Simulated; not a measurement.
# Counting the atoms in a cell of Ca₃AsBr₃

Ca₃AsBr₃ (space group Pm3̄m, No. 221), a = 5.919 Å. The picture shows the structure after relaxing cell and atoms with r²SCAN.

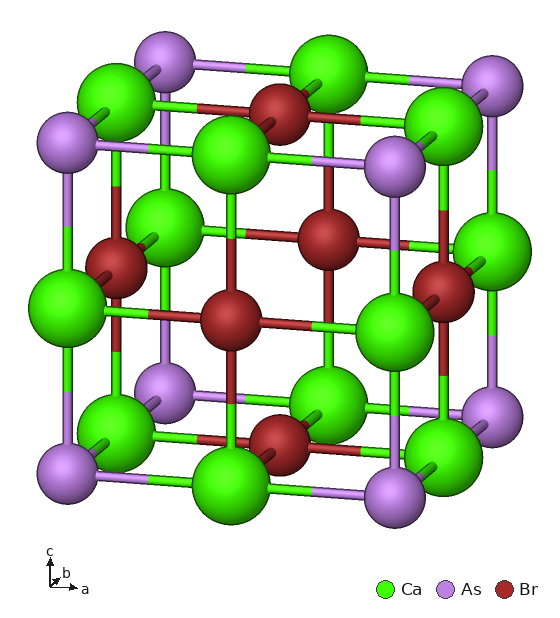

An atom on a face belongs half to this cell, one on an edge a quarter and one at a corner an eighth, since the neighbouring cells share it. That gives:

| element | place | drawn | share of each | atoms |
| --- | --- | --- | --- | --- |
| Ca | on an edge | 12 | 1/4 | 3 |
| As | at a corner | 8 | 1/8 | 1 |
| Br | on a face | 6 | 1/2 | 3 |

So the cell holds 3 Ca, 1 As and 3 Br, which is one formula unit of Ca₃AsBr₃.

Its volume is 207.36 Å³ and the atoms in it weigh 434.87 u, so the density is 434.87 × 1.6605 / 207.36 = 3.48 g/cm³.

The run says nothing on whether this crystal structure is the stable one.

The run (cell relaxation, r2SCAN, Ca3AsBr3, 7 atoms, k-mesh 5×5×5, cutoff 500 eV) took 32 s on 1 thread of Arm Neoverse V1, shared host.
